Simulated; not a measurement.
# Phonons of KBr with LDA and PBE

KBr, cubic, space group Fm3̄m (No. 225). Each set was computed at the lattice constants that its functional gives at zero pressure. Both runs share their settings: phonons by linear response on a 4 × 4 × 4 mesh of wavevectors (a plane-wave cutoff of 420 eV and 8 × 8 × 8 k-points).

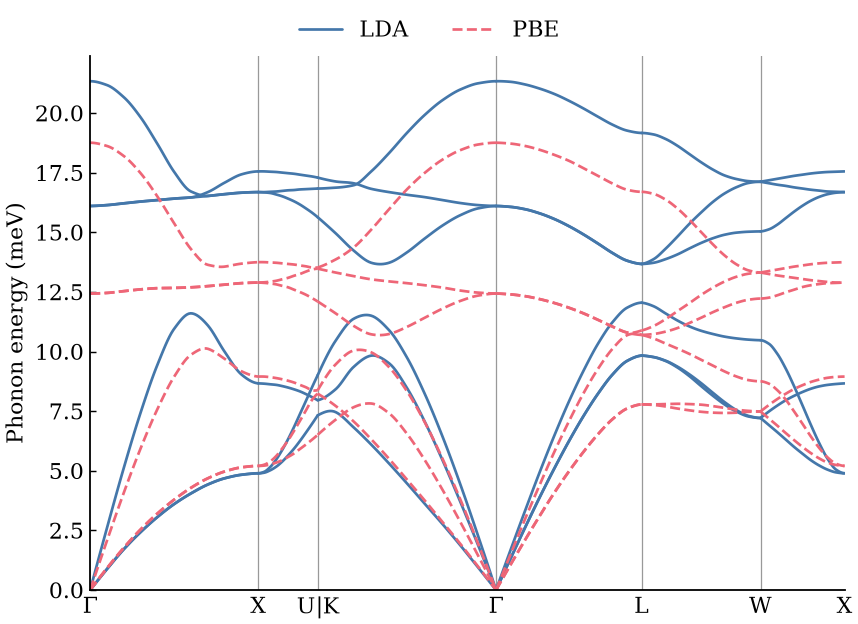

| functional | lattice constants | highest frequency on the path |
| --- | --- | --- |
| LDA | a = 6.372 Å | 21.3 meV |
| PBE | a = 6.706 Å | 18.8 meV |

The larger the cell, the lower the top of the spectrum: from LDA to PBE the volume grows by 16.6 % and the highest frequency falls by 12.1 %. At X the lowest branch lies at 4.9 meV (LDA) and 5.2 meV (PBE).

Measured cost of the runs behind these results (DFPT phonons, KBr, 2 atoms, k-mesh 8×8×8, cutoff 420 eV, q-mesh 4×4×4), on shared hosts:

| level | hardware | wall time |
| --- | --- | --- |
| LDA | 4 threads of Intel Xeon Platinum 8488C (Sapphire Rapids) | 51 s |
| PBE | 2 threads of Arm Neoverse V2 | 2.6 min |
